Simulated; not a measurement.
# InBi (P4/nmm): the Drude term of Re ε in the infrared

Re ε of InBi (P4/nmm) along x at low photon energies is read from one computed spectrum; the carriers' damping was typed as γ = 0.1 eV. x, y and z are the Cartesian axes of the input cell.

Cell: a, b, c = 4.959, 4.959, 4.840 Å (primitive vectors), 4 atoms.

Method: PBE, independent particles, k-mesh 8×8×8 with interpolation inside its cells, Gaussian parameter 0.1 eV.

Launch of the response step: `dft run input.yaml --threads 2 --pin off --max-ram 5120MiB --backend cpu --events-out ev --progress --plain --runs-dir out`. The run took 38.2 min, on 2 threads of Arm Neoverse N1, on a shared host.

| photon energy E (eV) | wavelength (µm) | Re ε |
| --- | --- | --- |
| 0.25 | 4.96 | ? |
| 0.30 | 4.13 | -138.0 |
| 0.35 | 3.54 | -86.8 |
| 0.40 | 3.10 | -56.7 |
| 0.50 | 2.48 | -32.5 |
| 0.60 | 2.07 | -14.2 |
| 0.70 | 1.77 | 9.4 |

A Drude term over a constant background gives Re ε = ε_b − ωp²/(E² + γ²), linear in 1/(E² + γ²).

Working, on the rows shown:

| x = 1/(E² + γ²) (eV⁻²) | y = Re ε |
| --- | --- |
| 10 | -138 |
| 7.54717 | -86.8 |
| 5.88235 | -56.7 |
| 3.84615 | -32.5 |
| 2.7027 | -14.2 |
| 2 | 9.4 |

Means: x̄ = 5.3297, ȳ = -53.133. Σ(x − x̄)(y − ȳ) = -814.1, Σ(x − x̄)² = 47.22. Slope = -814.1 / 47.22 = -17.24; intercept = ȳ − slope · x̄ = 38.746. The line misses the rows shown by at most 6.4.

Fill in the last column of the withheld row.

At x = 13.793 the line gives y = -199.03. The run gave -221.5, so the extrapolation is off by 22, 10 % of the range in the table. Beyond its data the fit drifts from the curve.

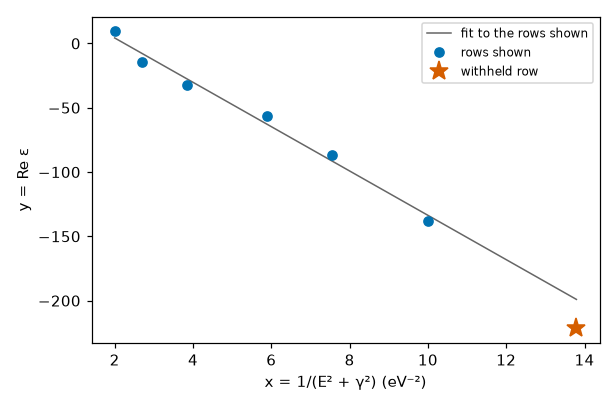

Refitted with all rows, the slope is -18.74 and the intercept 45.348. These give ωp = √(−slope) = 4.33 eV, against 4.88 eV from the program's Fermi-surface sum, and an intercept of 45.3. Taking the program's Drude term off the rows leaves 107 at the lowest energy and 57 at the highest, so the background isn't constant: interband transitions lie in or near the window, and neither fitted number can be trusted. The cell comes from an older database entry, whose edges can be off by a per cent or so. The values come from a sum over the points of one k-mesh and carry its error, which is largest for Fermi-surface quantities. Spin-orbit coupling is left out.
